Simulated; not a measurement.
# LiNbO3: a relaxation, part 3 of 3

The task: find the equilibrium cell of LiNbO3.

DFT r2SCAN, scalar-relativistic, plane waves, PAW. Earlier steps stand in the parts before.

## Step 4: Relaxing cell and atoms

Input file input.yaml:

```yaml
crystal:
  lattice:
    - [2.6047196009, 1.5038355627, 4.7434239793]
    - [-2.6047196009, 1.5038355627, 4.7434239793]
    - [0.0, -3.0076711255, 4.7434239793]
  atoms:
    - { symbol: Li, position: [0.3563629404, 0.3563629404, 0.3563629404] }
    - { symbol: Li, position: [0.6436370596, 0.6436370596, 0.6436370596] }
    - { symbol: Nb, position: [0.143929447, 0.143929447, 0.143929447] }
    - { symbol: Nb, position: [0.856070553, 0.856070553, 0.856070553] }
    - { symbol: O, position: [0.5614241707, 0.956541766, 0.2150043649] }
    - { symbol: O, position: [0.2150043649, 0.5614241707, 0.956541766] }
    - { symbol: O, position: [0.956541766, 0.2150043649, 0.5614241707] }
    - { symbol: O, position: [0.4385758293, 0.043458234, 0.7849956351] }
    - { symbol: O, position: [0.7849956351, 0.4385758293, 0.043458234] }
    - { symbol: O, position: [0.043458234, 0.7849956351, 0.4385758293] }
basis:
  ecutwfc: 500
kpoints:
  mp_grid: { grid: [6, 6, 6] }
hamiltonian:
  xc: r2scan
scf:
  occupations: { method: gaussian, width: 0.02 }
output:
  forces: true
  stress: true
  eigenvalues: true
  write_density: true
  write_potential: true
  elf: true
  volumetric_format: npy
relax:
  adjacent_minimum: "off"
  f_tol: 0.005
  max_steps: 80
  cell: { stress_tol: 0.05 }
```

Command:

```console
$ dft run input.yaml --threads 2 --pin off --max-ram 5120MiB --backend cpu --events-out ev --progress --plain --runs-dir out
```

Standard output:

```text
Warning: RAYON_NUM_THREADS=2 ignored (pool sized by the plan → 2); use --threads N
Engine: dft, x86_64-unknown-linux-gnu
Pseudopotentials: kind: paw
Pseudopotential: Li, paw, valence charge 3, recommended cutoff 500 eV (meta_gga), Li.paw
Pseudopotential: Nb, paw, valence charge 13, recommended cutoff 500 eV (meta_gga), Nb.paw
Pseudopotential: O, paw, valence charge 6, recommended cutoff 500 eV (meta_gga), O.paw
Functional definition: r2SCAN
  parameter k0 = 0.174
  parameter k1 = 0.065
  parameter a1 = 4.9479
  exchange = r2scan_x(k0 = k0, k1 = k1, a1 = a1)
  correlation = r2scan_c
Crystal: 10 atoms, lattice volume = 111.482 Å³
Basis set: ecut = 500 eV, 2861 PW (Γ), exchange–correlation on 180×180×180 points (64 copies of the dense FFT grid, shifted against one another)
Bands: 44, of which v1, the nominal top of the filled ones, is band 34 counted from 1 (33 counted from 0)
Symmetry: 6 space group operations
Space group: R-3 (ITA 148), of the structure as read, at distance tolerance 4.8e-5 Å
k-points: 40 of 216
Non-local potential: Li, projectors of the file, l = 0: 3, l = 1: 2, l = 2: 1
Non-local potential: Nb, projectors of the file, l = 0: 3, l = 1: 2, l = 2: 2, l = 3: 1
Non-local potential: O, projectors of the file, l = 0: 2, l = 1: 2, l = 2: 1
PAW form: soft (Blöchl's): semilocal exchange-correlation on the pseudo side does not see the compensation charge
PAW frozen core: Nb, regenerated for the run's functional (the file was generated under x = pbe(κ = 0.804, μ = 0.2195149727645171), c = pbe(β = 0.06672455060314922))
PAW frozen core: O, regenerated for the run's functional (the file was generated under x = pbe(κ = 0.804, μ = 0.2195149727645171), c = pbe(β = 0.06672455060314922))
PAW one-centre angular grid: Li, 302 points (default); XC on 327 of its mesh's 2665 points in the sphere
PAW one-centre angular grid: Nb, 590 points (default); XC on 160 Gauss nodes
PAW one-centre angular grid: O, 302 points (default); XC on 160 Gauss nodes
Initial density: superposition of atomic densities (neutral atoms: chi_scale 0, normalization atom), corrected by the library's trained network
Initial wavefunctions: pseudopotential atomic-orbital guess
Functional: x = r2scan, c = r2scan; τ floored in thin density (d = 2e-4 eV/Å³)
SCF iter   1: F=—  HF=-12961.022033 eV  |F-HF|=—  |Δ(HF+E_count)|=         —  Δρ=1.45e-2  dr2=3.55e-1  dr2_τ=5.67e-1  ethr=1.77e-3  ⟨swp⟩=6.4  Hψ=7051  notcnv=0
preconditioner: auto → Resta (q_TF=auto, 2.513 Å⁻¹)  ε∞=4.7  [insulator: Δε(μ)=4.725 eV  Ē_g=12.616 eV  σ=0.020 eV  W_gap=1.00  n_scr=26 (ndim 8)  ℏωp=24.4 eV  f_vac=0.023  D(μ)=0.00/eV (n_scr^D=0)  ε∞_Penn≈4.7]
SCF iter   2: F=—  HF=-12961.081786 eV  |F-HF|=—  |Δ(HF+E_count)|=   5.98e-2  Δρ=7.22e-3  dr2=1.99e-2  dr2_τ=2.03e-2  ethr=5.22e-4  ⟨swp⟩=2.5  Hψ=3188  notcnv=0  defer=160
SCF iter   3: F=—  HF=-12961.081129 eV  |F-HF|=—  |Δ(HF+E_count)|=   6.56e-4  Δρ=2.93e-3  dr2=5.14e-3  dr2_τ=5.35e-4  ethr=2.92e-5  ⟨swp⟩=2.0  Hψ=2800  notcnv=0  defer=160
SCF iter   4: F=—  HF=-12961.081185 eV  |F-HF|=—  |Δ(HF+E_count)|=   5.56e-5  Δρ=1.35e-3  dr2=9.87e-4  dr2_τ=1.05e-4  ethr=7.56e-6  ⟨swp⟩=1.6  Hψ=1624  notcnv=0  defer=160
SCF iter   5: F=—  HF=-12961.081217 eV  |F-HF|=—  |Δ(HF+E_count)|=   3.18e-5  Δρ=3.03e-4  dr2=8.10e-5  dr2_τ=4.23e-6  ethr=1.45e-6  ⟨swp⟩=2.0  Hψ=2802  notcnv=0  defer=160
SCF iter   6: F=—  HF=-12961.081403 eV  |F-HF|=—  |Δ(HF+E_count)|=   1.86e-4  Δρ=3.91e-5  dr2=8.56e-7  dr2_τ=1.91e-7  ethr=1.19e-7  ⟨swp⟩=2.8  Hψ=2962  notcnv=0  defer=160
SCF iter   7: F=-12961.081403 eV  HF=-12961.081403 eV  |F-HF|=1.73e-9  |Δ(HF+E_count)|=   1.88e-7  Δρ=5.88e-6  dr2=2.57e-8  dr2_τ=1.66e-9  ethr=1.47e-10  ⟨swp⟩=13.4  Hψ=12395  notcnv=0
SCF 1 converged in 7 iterations: F = -12961.081403 eV  dr2 = 2.57e-8
relax step   1: F+E_penalty+E_count = -12961.08140290 eV  Δ(F+E_penalty+E_count) = +0.000e0 eV  max|allowed force component| = 2.799e-2 eV/Å  Δτ_max = 0.0000 Å  P = +0.125 GPa  Ω = 111.482 Å³  (7 SCF iters, dr2 threshold 1.00e-7 eV, accepted)
Crystal: 10 atoms, lattice volume = 111.434 Å³
Basis set: ecut = 500 eV, 2849 PW (Γ), exchange–correlation on 180×180×180 points (64 copies of the dense FFT grid, shifted against one another)
Initial density: handed on by an earlier stage of this run
Initial wavefunctions: those handed on with the density
iter 1 solved again at ethr=7.01e-8 eV; its pass at ethr=3.10e-3 eV (dr2=4.77e-5 eV) is discarded
SCF iter   1: F=—  HF=-12961.081562 eV  |F-HF|=—  |Δ(HF+E_count)|=         —  Δρ=2.19e-4  dr2=4.93e-5  dr2_τ=1.23e-3  ethr=7.01e-8  ⟨swp⟩=2.5  Hψ=7182  notcnv=0
preconditioner: auto → Resta (q_TF=auto, 2.513 Å⁻¹)  ε∞=4.9  [insulator: Δε(μ)=4.434 eV  Ē_g=12.360 eV  σ=0.020 eV  W_gap=1.00  n_scr=26 (ndim 8)  ℏωp=24.4 eV  f_vac=0.024  D(μ)=0.00/eV (n_scr^D=0)  ε∞_Penn≈4.9]
SCF iter   2: F=—  HF=-12961.081661 eV  |F-HF|=—  |Δ(HF+E_count)|=   9.87e-5  Δρ=1.19e-4  dr2=2.00e-5  dr2_τ=8.75e-7  ethr=7.01e-8  ⟨swp⟩=2.0  Hψ=3068  notcnv=0
SCF iter   3: F=—  HF=-12961.081657 eV  |F-HF|=—  |Δ(HF+E_count)|=   3.73e-6  Δρ=4.98e-5  dr2=2.74e-6  dr2_τ=5.21e-7  ethr=2.94e-8  ⟨swp⟩=2.0  Hψ=2480  notcnv=0
SCF iter   4: F=—  HF=-12961.081657 eV  |F-HF|=—  |Δ(HF+E_count)|=   1.27e-7  Δρ=2.27e-5  dr2=3.16e-7  dr2_τ=7.08e-8  ethr=4.03e-9  ⟨swp⟩=2.1  Hψ=2370  notcnv=0
SCF iter   5: F=—  HF=-12961.081657 eV  |F-HF|=—  |Δ(HF+E_count)|=   8.13e-8  Δρ=8.01e-6  dr2=6.88e-8  dr2_τ=5.83e-9  ethr=4.65e-10  ⟨swp⟩=2.0  Hψ=2546  notcnv=0
SCF iter   6: F=-12961.081657 eV  HF=-12961.081657 eV  |F-HF|=1.65e-9  |Δ(HF+E_count)|=   8.67e-9  Δρ=3.13e-6  dr2=1.13e-8  dr2_τ=4.38e-10  ethr=7.20e-11  ⟨swp⟩=7.0  Hψ=9021  notcnv=0
SCF 2 converged in 6 iterations: F = -12961.081657 eV  dr2 = 1.13e-8
relax step   2: F+E_penalty+E_count = -12961.08165711 eV  Δ(F+E_penalty+E_count) = -2.542e-4 eV  max|allowed force component| = 2.183e-2 eV/Å  Δτ_max = 0.0021 Å  P = -0.048 GPa  Ω = 111.434 Å³  energy of the carried Pulay correction = +2.561e-5 eV  (6 SCF iters, dr2 threshold 4.90e-8 eV, accepted)
Crystal: 10 atoms, lattice volume = 111.379 Å³
iter 1 solved again at ethr=2.39e-8 eV; its pass at ethr=3.10e-3 eV (dr2=1.62e-5 eV) is discarded
SCF iter   1: F=—  HF=-12961.081710 eV  |F-HF|=—  |Δ(HF+E_count)|=         —  Δρ=1.53e-4  dr2=1.72e-5  dr2_τ=3.68e-4  ethr=2.39e-8  ⟨swp⟩=2.0  Hψ=7159  notcnv=0
SCF iter   2: F=—  HF=-12961.081760 eV  |F-HF|=—  |Δ(HF+E_count)|=   4.96e-5  Δρ=9.13e-5  dr2=7.53e-6  dr2_τ=5.09e-7  ethr=2.39e-8  ⟨swp⟩=2.0  Hψ=3120  notcnv=0
SCF iter   3: F=—  HF=-12961.081759 eV  |F-HF|=—  |Δ(HF+E_count)|=   1.02e-6  Δρ=2.13e-5  dr2=3.05e-7  dr2_τ=1.16e-7  ethr=1.11e-8  ⟨swp⟩=2.0  Hψ=2480  notcnv=0
SCF iter   4: F=—  HF=-12961.081759 eV  |F-HF|=—  |Δ(HF+E_count)|=   2.78e-7  Δρ=9.51e-6  dr2=7.65e-8  dr2_τ=6.02e-9  ethr=4.49e-10  ⟨swp⟩=3.0  Hψ=3224  notcnv=0
SCF iter   5: F=-12961.081759 eV  HF=-12961.081759 eV  |F-HF|=3.49e-10  |Δ(HF+E_count)|=   3.28e-8  Δρ=1.87e-6  dr2=3.39e-9  dr2_τ=6.03e-10  ethr=4.38e-11  ⟨swp⟩=7.0  Hψ=9229  notcnv=0
SCF 3 converged in 5 iterations: F = -12961.081759 eV  dr2 = 3.39e-9
relax step   3: F+E_penalty+E_count = -12961.08175894 eV  Δ(F+E_penalty+E_count) = -1.018e-4 eV  max|allowed force component| = 1.509e-2 eV/Å  Δτ_max = 0.0011 Å  P = -0.030 GPa  Ω = 111.379 Å³  energy of the carried Pulay correction = +5.576e-5 eV  (5 SCF iters, dr2 threshold 2.98e-8 eV, accepted)
Crystal: 10 atoms, lattice volume = 111.351 Å³
iter 1 solved again at ethr=4.94e-8 eV; its pass at ethr=3.10e-3 eV (dr2=3.36e-5 eV) is discarded
SCF iter   1: F=—  HF=-12961.081570 eV  |F-HF|=—  |Δ(HF+E_count)|=         —  Δρ=1.98e-4  dr2=3.67e-5  dr2_τ=6.13e-4  ethr=4.94e-8  ⟨swp⟩=2.0  Hψ=6481  notcnv=0
preconditioner: auto → Resta (q_TF=auto, 2.513 Å⁻¹)  ε∞=4.9  [insulator: Δε(μ)=4.435 eV  Ē_g=12.360 eV  σ=0.020 eV  W_gap=1.00  n_scr=26 (ndim 8)  ℏωp=24.4 eV  f_vac=0.024  D(μ)=0.00/eV (n_scr^D=0)  ε∞_Penn≈4.9]
SCF iter   2: F=—  HF=-12961.081635 eV  |F-HF|=—  |Δ(HF+E_count)|=   6.52e-5  Δρ=1.18e-4  dr2=1.59e-5  dr2_τ=7.78e-7  ethr=4.94e-8  ⟨swp⟩=2.0  Hψ=2858  notcnv=0
SCF iter   3: F=—  HF=-12961.081628 eV  |F-HF|=—  |Δ(HF+E_count)|=   7.22e-6  Δρ=3.88e-5  dr2=1.25e-6  dr2_τ=3.05e-7  ethr=2.34e-8  ⟨swp⟩=2.0  Hψ=2480  notcnv=0
SCF iter   4: F=—  HF=-12961.081821 eV  |F-HF|=—  |Δ(HF+E_count)|=   1.92e-4  Δρ=1.86e-5  dr2=2.79e-7  dr2_τ=4.16e-8  ethr=1.84e-9  ⟨swp⟩=2.0  Hψ=2475  notcnv=0
SCF iter   5: F=—  HF=-12961.081821 eV  |F-HF|=—  |Δ(HF+E_count)|=   7.52e-8  Δρ=8.35e-6  dr2=8.55e-8  dr2_τ=1.08e-8  ethr=4.11e-10  ⟨swp⟩=2.0  Hψ=2500  notcnv=0
SCF iter   6: F=-12961.081821 eV  HF=-12961.081821 eV  |F-HF|=1.95e-10  |Δ(HF+E_count)|=   4.37e-9  Δρ=1.75e-6  dr2=5.40e-9  dr2_τ=2.00e-10  ethr=2.09e-11  ⟨swp⟩=5.0  Hψ=9786  notcnv=0
SCF 4 converged in 6 iterations: F = -12961.081821 eV  dr2 = 5.40e-9
relax step   4: F+E_penalty+E_count = -12961.08182060 eV  Δ(F+E_penalty+E_count) = -6.167e-5 eV  max|allowed force component| = 3.380e-3 eV/Å  Δτ_max = 0.0021 Å  P = -0.012 GPa  Ω = 111.351 Å³  energy of the carried Pulay correction = +7.041e-5 eV  (6 SCF iters, dr2 threshold 1.42e-8 eV, accepted)
Initial wavefunctions: pseudopotential atomic-orbital guess (no wavefunctions were taken with the density)
iter 1 solved again at ethr=9.68e-8 eV; its pass at ethr=3.10e-3 eV (dr2=6.58e-5 eV) is discarded
SCF iter   1: F=—  HF=-12961.081549 eV  |F-HF|=—  |Δ(HF+E_count)|=         —  Δρ=5.44e-6  dr2=8.62e-9  dr2_τ=1.94e-8  ethr=9.68e-8  ⟨swp⟩=3.1  Hψ=11645  notcnv=0
eigensolver tolerance schedule: the retry pair's looser diagonalisation over-reported the residual by 7633.04 of it (diagonalisation noise at 0.31 of the residual, at the tolerance the schedule requests for it); recorded, not acted on — ethr = c·dr2/N_el stays at c = 1.0e-1
SCF iter   2: F=—  HF=-12961.081734 eV  |F-HF|=—  |Δ(HF+E_count)|=   1.86e-4  Δρ=2.99e-6  dr2=3.33e-9  dr2_τ=1.18e-9  ethr=1.27e-11  ⟨swp⟩=3.0  Hψ=3302  notcnv=0
SCF iter   3: F=—  HF=-12961.081734 eV  |F-HF|=—  |Δ(HF+E_count)|=   2.28e-9  Δρ=1.02e-6  dr2=1.25e-9  dr2_τ=2.11e-10  ethr=4.89e-12  ⟨swp⟩=2.0  Hψ=2446  notcnv=0
SCF iter   4: F=—  HF=-12961.081734 eV  |F-HF|=—  |Δ(HF+E_count)|=  9.28e-11  Δρ=4.47e-7  dr2=1.52e-10  dr2_τ=2.94e-11  ethr=1.84e-12  ⟨swp⟩=2.0  Hψ=2476  notcnv=0
SCF iter   5: F=-12961.081734 eV  HF=-12961.081734 eV  |F-HF|=1.82e-12  |Δ(HF+E_count)|=  9.09e-12  Δρ=1.66e-7  dr2=2.30e-11  dr2_τ=4.38e-12  ethr=1.00e-12  ⟨swp⟩=5.3  Hψ=7020  notcnv=0
SCF 5 converged in 5 iterations: F = -12961.081734 eV  dr2 = 2.30e-11
relax step   5: F+E_penalty+E_count = -12961.08173421 eV  Δ(F+E_penalty+E_count) = +8.640e-5 eV  max|allowed force component| = 3.378e-3 eV/Å  Δτ_max = 0.0000 Å  P = -0.012 GPa  Ω = 111.351 Å³  stress off target by 2.19e-2 GPa  SCF on the basis re-selected at this cell (its energy is not comparable with the rows above)  (5 SCF iters)
basis re-selected at this cell: Δ(F+E_penalty+E_count) = +8.640e-5 eV, ΔP = +0.001 GPa vs the last step (what re-selecting the basis moved, of the pressure what is left beyond the Pulay correction that the steps carried, after the strain that the cell walked since its last selection, with what the two solves' SCF thresholds leave and, on support functions, any second-order correction that the steps lacked; it is no measure of the basis error at this ecutwfc). This SCF's stress stands 2.19e-2 GPa from its target on what of the cell is left free (relax.cell.stress_tol is 5.00e-2 GPa) and its largest allowed force component is 3.38e-3 eV/Å (relax.f_tol is 5.00e-3 eV/Å): within both
SCF converged after 5 iterations
Free energy (F): -12961.081734 eV
Harris-Foulkes:  -12961.081734 eV  (|F-HF|=1.82e-12)
Internal energy: -12961.081734 eV  (E = F + TS)
E sigma→0 (E₀):  -12961.081734 eV
Fermi energy:    8.305038 eV
--- Per-component energies (eV) ---
  E_band       = -628.100907
  E_kinetic    = 1891.179862
  E_local      = -4706.128557  (includes V_loc(G=0)·N_el)
  E_nonlocal   = 445.416072
  E_hartree    = 1637.849257
  E_xc         = -804.143997
  E_vxc        = -1142.721932  (∫ρ·V_xc dr)
  E_paw        = -7180.049736  (= ΣΔE_a)
  E_vpaw       = -464.685721  (= ΣTr[D̂ρ^β])
  E_aug_tail   = 0.006064  (compensation charges beyond the density's cutoff)
  E_vtau       = 73.134728  (kinetic-family band-sum trace: ∫τ·v_τ [+ j·A + Jᵃ·Aᵃ] dr)
  E_ewald      = -4244.634192
  E_core_change = -0.576507  (= ΣΔE_core)
  E_smearing   = -0.000000  (= −TS)
  E_closure    = -0.000000  (closes the sum)
  Σ components = -12961.081734   (vs F -12961.081734, Δ=0.00e0)
--- Forces (eV/Å), atoms counted from 1 ---
  atom   1  Li     0.00000000    -0.00000000     0.00314325
  atom   2  Li    -0.00000000     0.00000000    -0.00314325
  atom   3  Nb     0.00000000     0.00000000    -0.00148236
  atom   4  Nb    -0.00000000    -0.00000000     0.00148236
  atom   5  O      0.00101426     0.00331513    -0.00175270
  atom   6  O     -0.00337812    -0.00077919    -0.00175270
  atom   7  O      0.00236386    -0.00253595    -0.00175270
  atom   8  O     -0.00101426    -0.00331513     0.00175270
  atom   9  O      0.00337812     0.00077919     0.00175270
  atom  10  O     -0.00236386     0.00253595     0.00175270
  max |Σ_I F_I| component: 2.60e-18 eV/Å
--- Stress (GPa, compression-positive) ---
       -0.021944      -0.000002      -0.000000
        0.000002      -0.021944      -0.000000
       -0.000000      -0.000000       0.008979
  P = ⅓ Tr σ = -0.0116 GPa (-0.116 kbar)
--- Band table (eV; the first three rows and the last of 40) ---
  k-point 0: bands = ["-49.5668", "-49.4785", "-37.5599", "-37.5505", "-25.3438", "-25.3438", "-25.0237", "-24.8540", "-24.8540", "-24.8336", "-11.7378", "-10.7895", "-10.7895", "-10.2418", "-10.2386", "-10.2386", "1.9238", "2.6536", "2.6536", "2.7585", "2.7585", "3.1605", "3.2381", "3.2381", "4.1859", "4.4176", "4.4176", "4.8717", "5.5663", "5.5663", "5.5954", "5.7542", "5.8688", "5.8688", "10.9651", "11.2604", "11.4455", "11.4455", "11.6731", "11.6731", "13.9680", "14.8785", "14.8785", "15.3872"]
  k-point 1: bands = ["-49.5616", "-49.4837", "-37.5594", "-37.5511", "-25.3565", "-25.3278", "-25.0058", "-24.9119", "-24.8455", "-24.8073", "-11.6441", "-10.8487", "-10.8018", "-10.3485", "-10.2690", "-10.1144", "2.0222", "2.2687", "2.3719", "2.6327", "2.9710", "3.2653", "3.3002", "3.5356", "3.8270", "4.4729", "4.8770", "5.1326", "5.2690", "5.3784", "5.6825", "5.7612", "5.8201", "5.9095", "10.8891", "11.0606", "11.4472", "11.5703", "11.6725", "11.7350", "14.2735", "14.7532", "14.8401", "15.3854"]
  k-point 2: bands = ["-49.5482", "-49.4972", "-37.5580", "-37.5525", "-25.3795", "-25.2875", "-24.9930", "-24.9639", "-24.8350", "-24.7991", "-11.4090", "-10.9749", "-10.8221", "-10.4592", "-10.3302", "-10.0140", "1.9482", "2.0810", "2.2434", "2.5341", "2.6291", "3.3636", "3.6601", "3.8292", "3.9173", "4.3100", "4.8596", "5.1796", "5.3725", "5.5156", "5.5916", "5.7561", "5.8409", "5.9262", "10.7254", "10.7390", "11.3761", "11.5168", "11.8347", "11.9562", "14.2070", "14.6575", "15.2179", "15.4241"]
  k-point 39: bands = ["-49.5664", "-49.4788", "-37.5599", "-37.5506", "-25.3458", "-25.3458", "-25.0356", "-24.8524", "-24.8524", "-24.8244", "-11.5153", "-10.7730", "-10.7730", "-10.5007", "-10.2460", "-10.2460", "2.3684", "2.3684", "2.8274", "2.8419", "2.9470", "2.9470", "3.4876", "3.4876", "4.1073", "4.1359", "4.1359", "4.2746", "5.2914", "5.6941", "5.7441", "5.7441", "5.7719", "5.7719", "10.8969", "11.4589", "11.4589", "11.5671", "11.7016", "11.7016", "14.8791", "14.8791", "15.2815", "15.2815"]
--- Relaxed structure (4 steps of the walk, 4 accepted, 1 SCFs on fresh bases) ---
  F+E_penalty+E_count = -12961.08173421 eV   max|allowed force component| = 3.378e-3 eV/Å   (the final SCF, on the basis selected at the relaxed cell)
  cell:  # Å, volume = 111.3515 Å³
    - [2.604505132706392, 1.503711739457148, 4.7386527502643085]
    - [-2.604505132706392, 1.503711739457148, 4.7386527502643085]
    - [2.1954987573482888e-20, -3.0074234789642453, 4.738652750248459]
  atoms:
    - { symbol: Li, position: [0.35667825535753744, 0.35667825535753744, 0.35667825535753744] }
    - { symbol: Li, position: [0.6433217446424625, 0.6433217446424625, 0.6433217446424625] }
    - { symbol: Nb, position: [0.14377743034835025, 0.14377743034835025, 0.14377743034835025] }
    - { symbol: Nb, position: [0.8562225696516498, 0.8562225696516498, 0.8562225696516497] }
    - { symbol: O, position: [0.5616877587000854, 0.9560357501891865, 0.21559172247465191] }
    - { symbol: O, position: [0.21559172247465208, 0.5616877587000855, 0.9560357501891867] }
    - { symbol: O, position: [0.9560357501891865, 0.21559172247465214, 0.5616877587000854] }
    - { symbol: O, position: [0.43831224129991425, 0.043964249810813094, 0.7844082775253476] }
    - { symbol: O, position: [0.7844082775253478, 0.4383122412999143, 0.04396424981081326] }
    - { symbol: O, position: [0.043964249810813316, 0.7844082775253478, 0.43831224129991425] }
```

Wall time 48 s (2 threads of AMD EPYC 7R43 (Zen 3), shared host); peak memory 0.96 GiB.

Step by step:

```csv
step,energy from step 1 (eV/cell),largest force component (eV/Å),pressure (GPa),volume (Å³)
1,0.0000,0.0280,0.13,111.48
2,-0.0003,0.0218,-0.05,111.43
3,-0.0004,0.0151,-0.03,111.38
4,-0.0004,0.0034,-0.01,111.35
5,-0.0003,0.0034,-0.01,111.35
```

Step 1 is the start. Step 5 repeats the geometry before it on a plane-wave basis chosen anew for that cell, so its energy need not be comparable with the rows above.

Lengths and angles in the start's conventional setting:

|  | before | after | change |
| --- | --- | --- | --- |
| a (Å) | 5.209 | 5.209 | 0.0 % |
| b (Å) | 5.209 | 5.209 | 0.0 % |
| c (Å) | 14.230 | 14.216 | -0.1 % |
| volume (Å³/atom) | 11.15 | 11.14 | -0.1 % |
| shortest distance (Å) | 1.884 | 1.884 | 0.0 % |
| space group (0.01 Å) | R-3 | R-3 | same |

Forces and stress were held to the start's 6 operations: a distortion of lower symmetry was not tested.

The maps below are laid out on this run's own conventional cell (a, b, c = 5.209, 5.209, 14.216 Å).

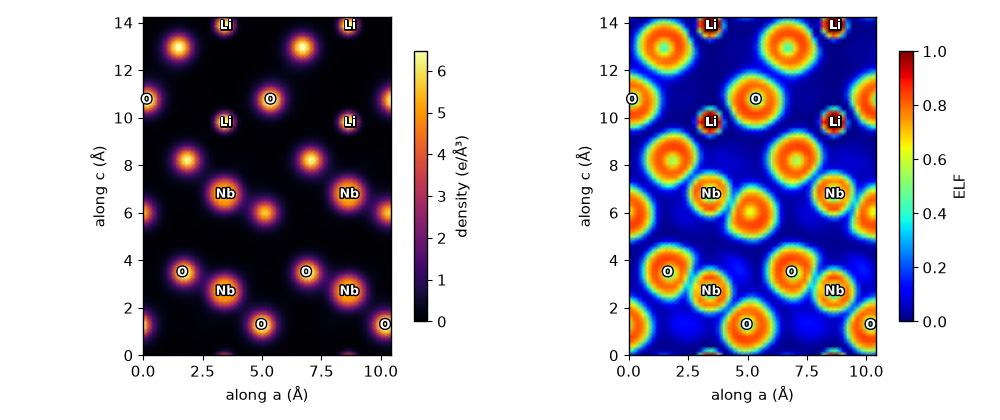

Density (left) and ELF (right) in a lattice plane of the grid's cell (edges 5.21 and 14.22 Å, at 0.317 of the third edge), which holds Li and Nb and O. Only atoms in the plane are labelled; the density scale stops at 6.47 e/Å³. Both are smooth fields of the valence electrons: close to the nuclei they are not physical.

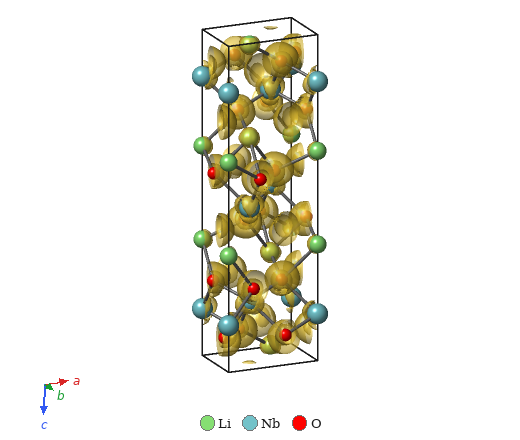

Surface of ELF = 0.79, drawn in one cell.

The highest ELF values outside the cores: 0.85 in the shell around O, 0.6 Å from O; 0.85 beside O, off the lines to its neighbours, 0.6 Å from O.

## Step 5: What came out

The summary covers parts 1 to 3. Changes of volume or cell count from the first structure of part 1.

```
                                                               quantity                                                                        value
                                            relaxed cell (conventional)  a = 5.209 Å, b = 5.209 Å, c = 14.216 Å, α = 90.00°, β = 90.00°, γ = 120.00°
                                                   space group (0.01 Å)                                                                R-3 (No. 148)
                                                                 volume                                                                11.14 Å³/atom
formation energy (elements from runs with the same settings, not shown)                                                                -2.77 eV/atom
                                                        gap on the mesh                                                                      4.43 eV
```

In words: Relaxation lowered the volume by 1.1 %. The start is a reported cell, which holds thermal expansion that this zero-temperature run lacks.

The gaps are Kohn-Sham values of a semilocal functional, not quasiparticle or optical gaps. Such gaps usually fall short of the measured ones.
